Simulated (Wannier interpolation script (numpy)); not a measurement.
# The intrinsic spin Hall effect of Re

Re in the cubic space group Fm3̄m; a = 3.950 Å. Bands with spin–orbit coupling from PBEsol in the unnamed code were turned into Wannier functions on 6 × 6 × 6 k-points and interpolated to 108 × 108 × 108 for the sum, with Fermi occupations at 100 K. σ^z_xy is the flow along x of spin along z, driven by a field along y. Values are in (ħ/e) S/cm and double in the other common unit, ħ/2e. In this cubic crystal one number holds for every such set of perpendicular axes, up to the sign.

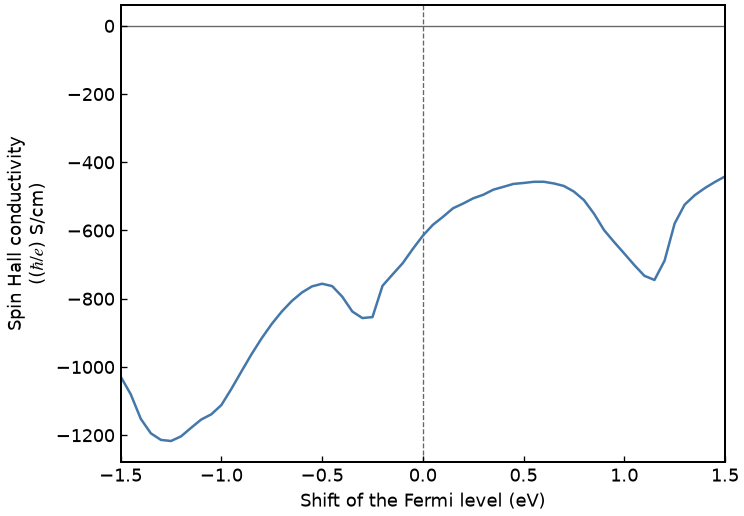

At the Fermi level the spin Hall conductivity is −616 (ħ/e) S/cm. Within 0.1 eV to either side it lies between −696 and −560 (ħ/e) S/cm. It keeps its sign over the range shown. The curve lies farthest from zero at −1.25 eV, with −1220 (ħ/e) S/cm. Other potentials or Wannier functions can move such values by a tenth or more. Small kinks in the curve can come from the finite mesh. Across the transition series the intrinsic value tends to be negative up to about half filling of the d shell and positive beyond. Re, with 7 valence electrons, lies close to the change of sign. The bands are held fixed while the Fermi level moves. The sum holds the intrinsic contribution only, without scattering. Re normally takes another structure (P6₃/mmc).

The underlying crystal structure is not the ambient form of Re, or its cell was measured under non-ambient conditions.

Unless a measurement is named, the values are calculated.

The run (Wannier interpolation script, sums over meshes up to 108×108×108, PBEsol, spin-orbit, Re, 1 atom, k-mesh 6×6×6, cutoff 420 eV) took 38 s on 2 threads of Arm Neoverse V1, shared host. The earlier runs whose files it reads are not counted.
